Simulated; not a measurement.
# Al2O3: one atom moved over a plane

The task, for Al2O3: map the energy of atom 3 (O) over a plane.

Program: an electronic-structure code. Level of theory: DFT LDA, scalar-relativistic, plane waves, PAW. These are calculated values, not measurements.

## 1. The system as given

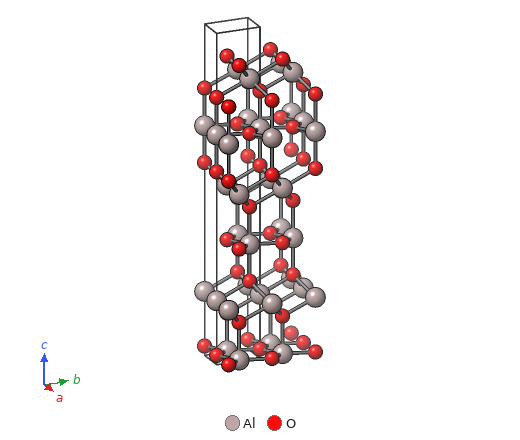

Start, viewed slightly off an axis; aluminium light grey, oxygen red. 2×2×1 cells are drawn. The cell drawn here is the conventional one.

As a file:

```xyz
5
Lattice="1.5008 0.8665 5.7667 -1.5008 0.8665 5.7667 0.0000 -1.7330 5.7667" Properties=species:S:1:pos:R:3 pbc="T T T"
Al    0.0000    0.0000   13.9623
Al    0.0000    0.0000    5.3066
O     0.0000    0.0000   16.8128
O     0.0000    0.0000    7.2293
O     0.0000    0.0000    3.3475
```

It goes back to an entry of the Materials Project, which need not be the stable form.

The cell is taken as given, not relaxed at this level.

## 2. Zero of energy

Reference values: F = -2699.3403 eV; pressure -3.91 GPa; largest force 0.019 eV/Å; gap on the mesh 4.22 eV. It was computed beforehand with the settings of the runs below.

## 3. Next: one atom moved over a plane

Atom 3 (O) is moved by p along (0.707, 0.707, 0.000) and q along (0.000, 0.000, 1.000) (Å), all else fixed; its images in the other cells move with it. Points alike by symmetry are run once.

## 4. p = -0.600, q = -0.600

input.yaml

```yaml
crystal:
  lattice:
    - [1.500843248, 0.8665122532, 5.76671378]
    - [-1.500843248, 0.8665122532, 5.76671378]
    - [0.0, -1.7330245065, 5.76671378]
  atoms:
    - { symbol: Al, position: [0.80706128, 0.80706128, 0.80706128] }
    - { symbol: Al, position: [0.30673961, 0.30673961, 0.30673961] }
    - { symbol: O, position: [0.7141999304, 0.9968837279, 1.100353179] }
    - { symbol: O, position: [0.41787587, 0.41787587, 0.41787587] }
    - { symbol: O, position: [0.19349481, 0.19349481, 0.19349481] }
basis:
  ecutwfc: 420
kpoints:
  mp_grid: { grid: [12, 12, 12] }
hamiltonian:
  xc: lda
scf:
  occupations: { method: gaussian, width: 0.05 }
output:
  forces: true
  stress: true
  eigenvalues: true
```

Launch:

```bash
$ dft run input.yaml --threads 1 --pin off --max-ram 2560MiB --backend cpu --events-out ev --progress --plain --runs-dir out
```

The program printed, shortened:

```text
Warning: RAYON_NUM_THREADS=1 ignored (pool sized by the plan → 1); use --threads N
[...]
Pseudopotentials: kind: paw
Pseudopotential: Al, paw, valence charge 3, recommended cutoff 420 eV (normal), Al.paw
Pseudopotential: O, paw, valence charge 6, recommended cutoff 420 eV (normal), O.paw
Functional definition: SPW92
[...]
Crystal: 5 atoms, lattice volume = 44.998 Å³
Basis set: ecut = 420 eV, 841 PW (Γ), FFT grids on a1−a3, a2−a3, a3
Bands: 17, of which v1, the nominal top of the filled ones, is band 12 counted from 1 (11 counted from 0)
Symmetry: 1 space group operations
Space group: P1 (ITA 1), of the structure as read, at distance tolerance 3.6e-5 Å
k-points: 868 of 1728 (time reversal used)
[...]
SCF iter   1: F=—  HF=-2690.919937 eV  |F-HF|=—  |Δ(HF+E_count)|=         —  Δρ=2.34e-2  dr2=2.48e-1  ethr=1.77e-3  ⟨swp⟩=5.9  Hψ=87483  notcnv=0
[...]
SCF iter   7: F=-2690.859885 eV  HF=-2690.859885 eV  |F-HF|=1.66e-9  |Δ(HF+E_count)|=   3.62e-8  Δρ=3.90e-6  dr2=3.24e-9  ethr=4.17e-10  ⟨swp⟩=5.8  Hψ=59669  notcnv=0
[...]
SCF converged after 7 iterations
Free energy (F): -2690.859885 eV
[...]
E sigma→0 (E₀):  -2690.859885 eV
Fermi energy:    9.786219 eV
[...]
--- Forces (eV/Å), atoms counted from 1 ---
  atom   1  Al     0.01140394     0.00021818     1.72054765
  atom   2  Al   -25.61125086   -10.65443683    12.09924961
  atom   3  O     30.43853929    13.05857831    -4.17746937
  atom   4  O     -0.31595466    -0.26863760    -2.07372979
  atom   5  O     -4.52273307    -2.13571810    -7.56861092
[...]
--- Stress (GPa, compression-positive) ---
       99.588942      46.567121     -35.924764
       46.567122       1.189160     -13.096652
      -35.924764     -13.096650      45.566912
  P = ⅓ Tr σ = 48.7817 GPa (487.817 kbar)
--- Band table (eV; the first three rows and the last of 868) ---
  k-point 0: bands = ["-12.4655", "-10.5508", "-8.2381", "2.1799", "2.3093", "4.1817", "4.9726", "5.3426", "5.3474", "6.3805", "6.7435", "8.7013", "10.4620", "14.5908", "16.1398", "18.4394"]
[...]
```

Wall time 1.8 min (1 thread of Intel Xeon at 2.50GHz (Skylake/Cascade Lake), shared host); peak memory 0.91 GiB.

## 5. Point p = -0.600, q = 0.000

Changes to input.yaml since step 4:

```diff
@@ -8,3 +8,3 @@
     - { symbol: Al, position: [0.30673961, 0.30673961, 0.30673961] }
-    - { symbol: O, position: [0.7141999304, 0.9968837279, 1.100353179] }
+    - { symbol: O, position: [0.748881728, 1.0315655254, 1.1350349766] }
     - { symbol: O, position: [0.41787587, 0.41787587, 0.41787587] }
```

Launch:

```bash
$ dft run input.yaml --threads 1 --pin off --max-ram 2560MiB --backend cpu --events-out ev --progress --plain --runs-dir out
```

The program printed, shortened:

```text
Warning: RAYON_NUM_THREADS=1 ignored (pool sized by the plan → 1); use --threads N
[...]
[... 4 set-up lines as earlier in the session ...]
[...]
Crystal: 5 atoms, lattice volume = 44.998 Å³
Basis set: ecut = 420 eV, 841 PW (Γ), FFT grids on a1−a3, a2−a3, a3
Bands: 17, of which v1, the nominal top of the filled ones, is band 12 counted from 1 (11 counted from 0)
[... 2 set-up lines as earlier in the session ...]
k-points: 868 of 1728 (time reversal used)
[...]
SCF iter   1: F=—  HF=-2686.757680 eV  |F-HF|=—  |Δ(HF+E_count)|=         —  Δρ=2.38e-2  dr2=1.41e-1  ethr=1.77e-3  ⟨swp⟩=6.0  Hψ=90883  notcnv=0
[...]
SCF iter   6: F=-2686.711057 eV  HF=-2686.711057 eV  |F-HF|=9.53e-9  |Δ(HF+E_count)|=   6.97e-8  Δρ=8.28e-6  dr2=1.41e-8  ethr=4.17e-10  ⟨swp⟩=6.9  Hψ=73050  notcnv=0
[...]
SCF converged after 6 iterations
Free energy (F): -2686.711057 eV
[...]
E sigma→0 (E₀):  -2686.711057 eV
Fermi energy:    9.321296 eV
[...]
--- Forces (eV/Å), atoms counted from 1 ---
  atom   1  Al     0.02783543     0.01669051    -0.13251319
  atom   2  Al   -66.77239283   -27.57251155     1.59145620
  atom   3  O     69.13836158    28.76350360    -1.45504914
  atom   4  O     -1.22029228    -0.67884802     0.56864627
  atom   5  O     -1.17367851    -0.52891719    -0.57253722
[...]
--- Stress (GPa, compression-positive) ---
      233.932995     106.017003      -5.592237
      106.017012      18.076046      -1.610043
       -5.592236      -1.610042       5.071256
  P = ⅓ Tr σ = 85.6934 GPa (856.934 kbar)
--- Band table (eV; the first three rows and the last of 868) ---
  k-point 0: bands = ["-12.0640", "-10.2398", "-9.2439", "2.3736", "2.4518", "3.7417", "4.2353", "5.4441", "5.4606", "6.2960", "6.5171", "7.5278", "11.1148", "14.4877", "14.6790", "20.0251"]
[...]
```

Run time: 1.8 min. Hardware: 1 thread of Intel Xeon at 2.50GHz (Skylake/Cascade Lake), shared host; peak memory 0.91 GiB.

## 6. At p = -0.600, q = 0.600

Changes to input.yaml since step 5:

```diff
@@ -8,3 +8,3 @@
     - { symbol: Al, position: [0.30673961, 0.30673961, 0.30673961] }
-    - { symbol: O, position: [0.748881728, 1.0315655254, 1.1350349766] }
+    - { symbol: O, position: [0.7835635256, 1.066247323, 1.1697167741] }
     - { symbol: O, position: [0.41787587, 0.41787587, 0.41787587] }
@@ -23 +23,5 @@
   eigenvalues: true
+  write_density: true
+  write_potential: true
+  elf: true
+  volumetric_format: npy
```

Launch:

```bash
$ dft run input.yaml --threads 1 --pin off --max-ram 2560MiB --backend cpu --events-out ev --progress --plain --runs-dir out
```

The program printed, shortened:

```text
[...]
SCF converged after 6 iterations
Free energy (F): -2690.215345 eV
[...]
E sigma→0 (E₀):  -2690.215345 eV
Fermi energy:    9.772573 eV
[...]
--- Forces (eV/Å), atoms counted from 1 ---
  atom   1  Al    -0.05262774    -0.01398214    -1.65994096
  atom   2  Al   -30.02641378   -12.45760846   -13.01984642
  atom   3  O     34.69355521    14.77181378     5.22521738
  atom   4  O     -4.36332231    -2.20858418     7.30789149
  atom   5  O     -0.25127432    -0.09166807     2.14668598
[...]
--- Stress (GPa, compression-positive) ---
      112.593544      51.715606      41.746186
       51.715606       3.162549      16.763458
       41.746183      16.763455      45.712962
  P = ⅓ Tr σ = 53.8230 GPa (538.230 kbar)
--- Band table (eV; the first three rows and the last of 868) ---
  k-point 0: bands = ["-12.3497", "-10.6292", "-8.2423", "2.1600", "2.3929", "4.4288", "4.9573", "5.1580", "5.1697", "6.5640", "6.8419", "8.7160", "10.5039", "14.4058", "15.7282", "18.5265", "20.1458"]
[...]
```

Wall time 2.7 min (1 thread of Intel Xeon at 2.50GHz (Skylake/Cascade Lake), shared host); peak memory 0.9 GiB.

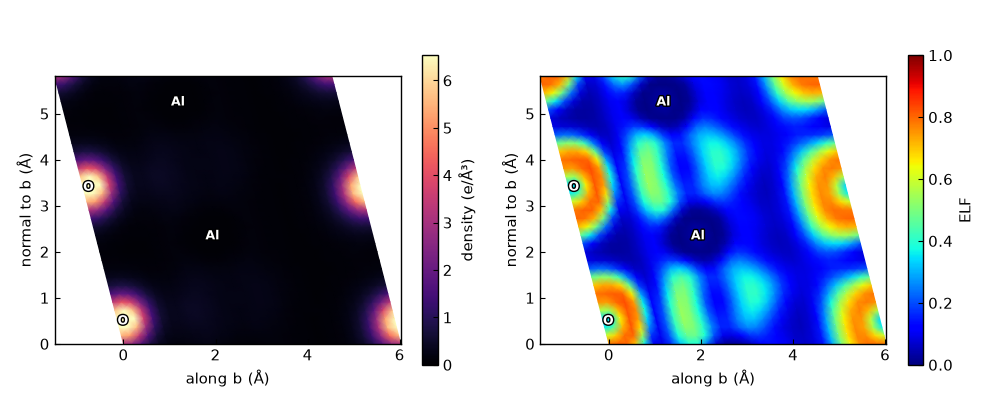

Density (left) and ELF (right) in a lattice plane of the grid's cell (edges 6.02 and 3.00 Å, at 0.784 of the third edge), which holds Al and O. Only atoms in the plane are labelled; the density scale stops at 6.53 e/Å³. Both are smooth fields of the valence electrons: close to the nuclei they are not physical.

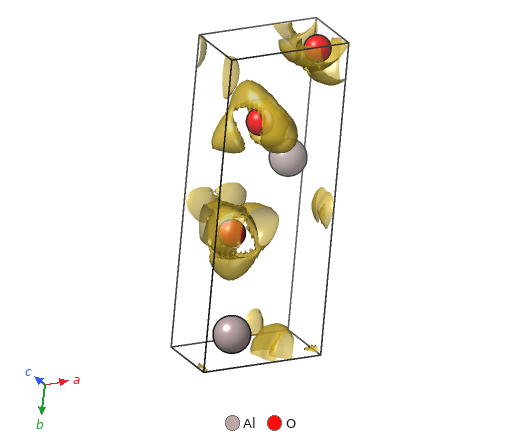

Surface of ELF = 0.81, drawn in one cell.

The highest ELF values outside the cores: 0.88 beside O, off the lines to its neighbours, 0.6 Å from O; 0.87 on the O–Al line, 0.7 Å from O; 0.86 in the shell around O, 0.6 Å from O.

## 7. Point p = 0.000, q = -0.600

Changes to input.yaml since step 6:

```diff
@@ -8,3 +8,3 @@
     - { symbol: Al, position: [0.30673961, 0.30673961, 0.30673961] }
-    - { symbol: O, position: [0.7835635256, 1.066247323, 1.1697167741] }
+    - { symbol: O, position: [0.9371456124, 0.9371456124, 0.9371456124] }
     - { symbol: O, position: [0.41787587, 0.41787587, 0.41787587] }
@@ -23,5 +23 @@
   eigenvalues: true
-  write_density: true
-  write_potential: true
-  elf: true
-  volumetric_format: npy
```

Launch:

```bash
$ dft run input.yaml --threads 1 --pin off --max-ram 2560MiB --backend cpu --events-out ev --progress --plain --runs-dir out
```

The program printed, shortened:

```text
[...]
SCF converged after 6 iterations
Free energy (F): -2697.337904 eV
[...]
E sigma→0 (E₀):  -2697.337904 eV
Fermi energy:    9.241046 eV
[...]
--- Forces (eV/Å), atoms counted from 1 ---
  atom   1  Al    -0.00000000    -0.00000000     2.49847088
  atom   2  Al     0.00000000     0.00000000    -2.42951338
  atom   3  O     -0.00000000    -0.00000000     7.21911811
  atom   4  O     -0.00000000     0.00000000    -2.64085415
  atom   5  O      0.00000000     0.00000000    -4.64722461
[...]
--- Stress (GPa, compression-positive) ---
        0.518485       0.000000      -0.000000
        0.000000       0.518485       0.000000
       -0.000000       0.000000      -6.895946
  P = ⅓ Tr σ = -1.9530 GPa (-19.530 kbar)
--- Band table (eV; the first three rows and the last of 189) ---
  k-point 0: bands = ["-11.9523", "-10.4945", "-8.0435", "2.0402", "3.4232", "4.6153", "4.6153", "5.2762", "5.2762", "7.1594", "7.3464", "7.3464", "10.6944", "14.9414", "17.1069", "18.7064"]
[...]
```

Wall time 22 s (1 thread of Intel Xeon at 2.50GHz (Skylake/Cascade Lake), shared host); peak memory 0.43 GiB.

## 8. Point p = 0.000, q = 0.600

Changes to input.yaml since step 7:

```diff
@@ -8,3 +8,3 @@
     - { symbol: Al, position: [0.30673961, 0.30673961, 0.30673961] }
-    - { symbol: O, position: [0.9371456124, 0.9371456124, 0.9371456124] }
+    - { symbol: O, position: [1.0065092076, 1.0065092076, 1.0065092076] }
     - { symbol: O, position: [0.41787587, 0.41787587, 0.41787587] }
```

Launch:

```bash
$ dft run input.yaml --threads 1 --pin off --max-ram 2560MiB --backend cpu --events-out ev --progress --plain --runs-dir out
```

The program printed, shortened:

```text
Warning: RAYON_NUM_THREADS=1 ignored (pool sized by the plan → 1); use --threads N
[...]
[... 4 set-up lines as earlier in the session ...]
[...]
Crystal: 5 atoms, lattice volume = 44.998 Å³
Basis set: ecut = 420 eV, 841 PW (Γ), FFT grids on a1−a3, a2−a3, a3
Bands: 17, of which v1, the nominal top of the filled ones, is band 12 counted from 1 (11 counted from 0)
Symmetry: 6 space group operations
Space group: R3m (ITA 160), of the structure as read, at distance tolerance 3.6e-5 Å
k-points: 189 of 1728 (time reversal used)
[...]
SCF iter   1: F=—  HF=-2697.451760 eV  |F-HF|=—  |Δ(HF+E_count)|=         —  Δρ=1.78e-2  dr2=1.36e-1  ethr=1.77e-3  ⟨swp⟩=5.9  Hψ=18379  notcnv=0
[...]
SCF iter   6: F=-2697.413546 eV  HF=-2697.413546 eV  |F-HF|=1.03e-8  |Δ(HF+E_count)|=   1.57e-7  Δρ=1.21e-5  dr2=2.51e-8  ethr=4.17e-10  ⟨swp⟩=5.8  Hψ=13826  notcnv=0
[...]
SCF converged after 6 iterations
Free energy (F): -2697.413546 eV
[...]
E sigma→0 (E₀):  -2697.413546 eV
Fermi energy:    9.349268 eV
[...]
--- Forces (eV/Å), atoms counted from 1 ---
  atom   1  Al     0.00000000     0.00000000    -2.15734684
  atom   2  Al     0.00000000    -0.00000000     2.11410332
  atom   3  O     -0.00000000     0.00000000    -6.87670535
  atom   4  O     -0.00000000    -0.00000000     4.41705225
  atom   5  O      0.00000000    -0.00000000     2.50287659
[...]
--- Stress (GPa, compression-positive) ---
       -1.404868       0.000000       0.000000
        0.000000      -1.404868       0.000000
        0.000000       0.000000      -3.673950
  P = ⅓ Tr σ = -2.1612 GPa (-21.612 kbar)
--- Band table (eV; the first three rows and the last of 189) ---
  k-point 0: bands = ["-11.8893", "-10.4944", "-8.1241", "2.0660", "3.6078", "4.6952", "4.6952", "5.1404", "5.1404", "7.2520", "7.2520", "7.4620", "10.8892", "14.7196", "16.4073", "18.8341"]
[...]
```

Run time: 22 s. Hardware: 1 thread of Intel Xeon at 2.50GHz (Skylake/Cascade Lake), shared host; peak memory 0.43 GiB.

## 9. p = 0.600, q = -0.600

Changes to input.yaml since step 8:

```diff
@@ -8,3 +8,3 @@
     - { symbol: Al, position: [0.30673961, 0.30673961, 0.30673961] }
-    - { symbol: O, position: [1.0065092076, 1.0065092076, 1.0065092076] }
+    - { symbol: O, position: [1.1600912944, 0.877407497, 0.7739380459] }
     - { symbol: O, position: [0.41787587, 0.41787587, 0.41787587] }
```

Launch:

```bash
$ dft run input.yaml --threads 1 --pin off --max-ram 2560MiB --backend cpu --events-out ev --progress --plain --runs-dir out
```

The program printed, shortened:

```text
[...]
SCF converged after 6 iterations
Free energy (F): -2695.028055 eV
[...]
E sigma→0 (E₀):  -2695.028055 eV
Fermi energy:    9.421188 eV
[...]
--- Forces (eV/Å), atoms counted from 1 ---
  atom   1  Al     0.02840056     0.01802039     2.05285870
  atom   2  Al    -1.88925986     8.19595160     1.68515105
  atom   3  O      1.76792668   -10.64561553     4.85916616
  atom   4  O      0.19217400     0.23246307    -2.42282276
  atom   5  O     -0.09927056     2.19923350    -6.17434986
[...]
--- Stress (GPa, compression-positive) ---
       -5.717075     -27.408820      -5.121059
      -27.408817      48.966199       7.043349
       -5.121058       7.043343      13.223646
  P = ⅓ Tr σ = 18.8243 GPa (188.243 kbar)
--- Band table (eV; the first three rows and the last of 868) ---
  k-point 0: bands = ["-12.1658", "-10.5415", "-8.1277", "2.1300", "2.9599", "3.5901", "5.2584", "5.3221", "5.6422", "6.9098", "7.1937", "8.1389", "10.2897", "14.5113", "16.4620", "18.3395"]
[...]
```

It took 1.7 min on 1 thread of Intel Xeon at 2.50GHz (Skylake/Cascade Lake), shared host; peak memory 0.91 GiB.

## 10. Point p = 0.600, q = 0.000

Changes to input.yaml since step 9:

```diff
@@ -8,3 +8,3 @@
     - { symbol: Al, position: [0.30673961, 0.30673961, 0.30673961] }
-    - { symbol: O, position: [1.1600912944, 0.877407497, 0.7739380459] }
+    - { symbol: O, position: [1.194773092, 0.9120892946, 0.8086198434] }
     - { symbol: O, position: [0.41787587, 0.41787587, 0.41787587] }
```

Launch:

```bash
$ dft run input.yaml --threads 1 --pin off --max-ram 2560MiB --backend cpu --events-out ev --progress --plain --runs-dir out
```

The program printed, shortened:

```text
Warning: RAYON_NUM_THREADS=1 ignored (pool sized by the plan → 1); use --threads N
[...]
[... 4 set-up lines as earlier in the session ...]
[...]
Crystal: 5 atoms, lattice volume = 44.998 Å³
Basis set: ecut = 420 eV, 841 PW (Γ), FFT grids on a1−a3, a2−a3, a3
Bands: 17, of which v1, the nominal top of the filled ones, is band 12 counted from 1 (11 counted from 0)
[... 2 set-up lines as earlier in the session ...]
k-points: 868 of 1728 (time reversal used)
[...]
SCF iter   1: F=—  HF=-2695.745456 eV  |F-HF|=—  |Δ(HF+E_count)|=         —  Δρ=1.62e-2  dr2=1.05e-1  ethr=1.77e-3  ⟨swp⟩=5.9  Hψ=86833  notcnv=0
[...]
SCF iter   6: F=-2695.714197 eV  HF=-2695.714197 eV  |F-HF|=5.95e-9  |Δ(HF+E_count)|=   4.23e-9  Δρ=4.95e-6  dr2=7.48e-9  ethr=2.31e-10  ⟨swp⟩=2.0  Hψ=50428  notcnv=0
[...]
SCF converged after 6 iterations
Free energy (F): -2695.714197 eV
[...]
E sigma→0 (E₀):  -2695.714197 eV
Fermi energy:    9.269417 eV
[...]
--- Forces (eV/Å), atoms counted from 1 ---
  atom   1  Al    -0.00239796    -0.01154459    -0.15314852
  atom   2  Al    -4.62006814    18.61467179     0.39536888
  atom   3  O      4.59264231   -19.83792865    -0.31577557
  atom   4  O      0.13153017     0.68439652     0.31788481
  atom   5  O     -0.10169814     0.55040564    -0.24435715
[...]
--- Stress (GPa, compression-positive) ---
       -5.631357     -41.904733      -1.619277
      -41.904733      86.322259       0.732504
       -1.619278       0.732507       0.124925
  P = ⅓ Tr σ = 26.9386 GPa (269.386 kbar)
--- Band table (eV; the first three rows and the last of 868) ---
  k-point 0: bands = ["-12.2175", "-10.3754", "-9.2018", "2.3735", "2.8041", "2.9386", "4.7766", "5.4777", "5.5272", "6.3331", "6.5780", "7.5776", "10.9613", "14.6334", "14.8137", "19.7502"]
[...]
```

Run time: 97 s. Hardware: 1 thread of Intel Xeon at 2.50GHz (Skylake/Cascade Lake), shared host; peak memory 0.91 GiB.

## 11. Point p = 0.600, q = 0.600

Changes to input.yaml since step 10:

```diff
@@ -8,3 +8,3 @@
     - { symbol: Al, position: [0.30673961, 0.30673961, 0.30673961] }
-    - { symbol: O, position: [1.194773092, 0.9120892946, 0.8086198434] }
+    - { symbol: O, position: [1.2294548896, 0.9467710921, 0.843301641] }
     - { symbol: O, position: [0.41787587, 0.41787587, 0.41787587] }
@@ -23 +23,5 @@
   eigenvalues: true
+  write_density: true
+  write_potential: true
+  elf: true
+  volumetric_format: npy
```

Launch:

```bash
$ dft run input.yaml --threads 1 --pin off --max-ram 2560MiB --backend cpu --events-out ev --progress --plain --runs-dir out
```

The program printed, shortened:

```text
[...]
SCF converged after 6 iterations
Free energy (F): -2694.936013 eV
[...]
E sigma→0 (E₀):  -2694.936013 eV
Fermi energy:    9.451000 eV
[...]
--- Forces (eV/Å), atoms counted from 1 ---
  atom   1  Al    -0.03894540    -0.00420638    -2.11545390
  atom   2  Al    -2.20896323     9.40299882    -1.99924530
  atom   3  O      2.11023783   -11.75614509    -4.39037502
  atom   4  O      0.20220898     2.27754910     6.02776274
  atom   5  O     -0.06455009     0.07984177     2.47730201
[...]
--- Stress (GPa, compression-positive) ---
       -5.382458     -28.925021       3.186228
      -28.925018      52.316632      -9.985981
        3.186225      -9.985976      14.050262
  P = ⅓ Tr σ = 20.3281 GPa (203.281 kbar)
--- Band table (eV; the first three rows and the last of 868) ---
  k-point 0: bands = ["-12.1194", "-10.6123", "-8.1533", "2.1262", "3.0165", "3.6719", "5.1080", "5.1508", "5.6655", "7.0221", "7.2694", "8.1495", "10.3604", "14.3472", "16.1244", "18.4374", "19.9769"]
[...]
```

It took 2.6 min on 1 thread of Intel Xeon at 2.50GHz (Skylake/Cascade Lake), shared host; peak memory 0.9 GiB.

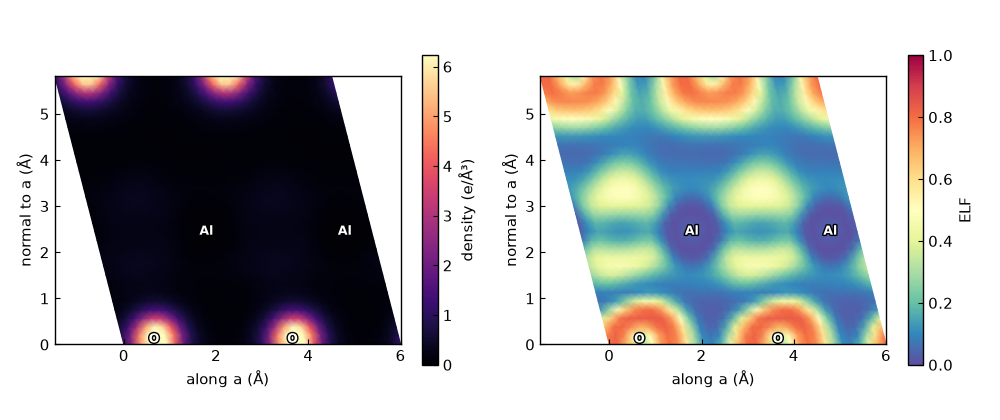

Density (left) and ELF (right) in a lattice plane of the grid's cell (edges 3.00 and 6.02 Å, at 0.807 of the third edge), which holds Al and O. Only atoms in the plane are labelled; the density scale stops at 6.23 e/Å³. Both are smooth fields of the valence electrons: close to the nuclei they are not physical.

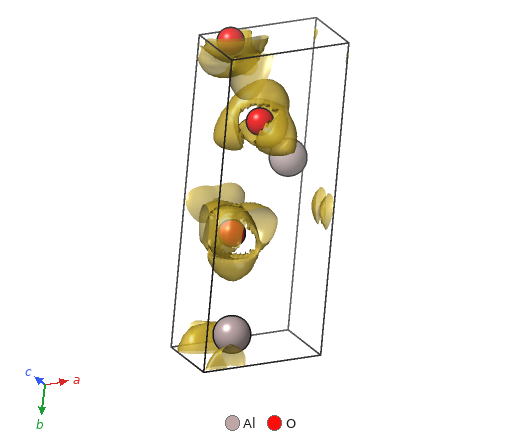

Surface of ELF = 0.81, drawn in one cell.

Outside the cores ELF peaks at 0.87 on the O–Al line, 0.7 Å from O; 0.87 in the shell around O, 0.5 Å from O; 0.86 beside O, off the lines to its neighbours, 0.7 Å from O.

(Part 1 of 2 ends here.)
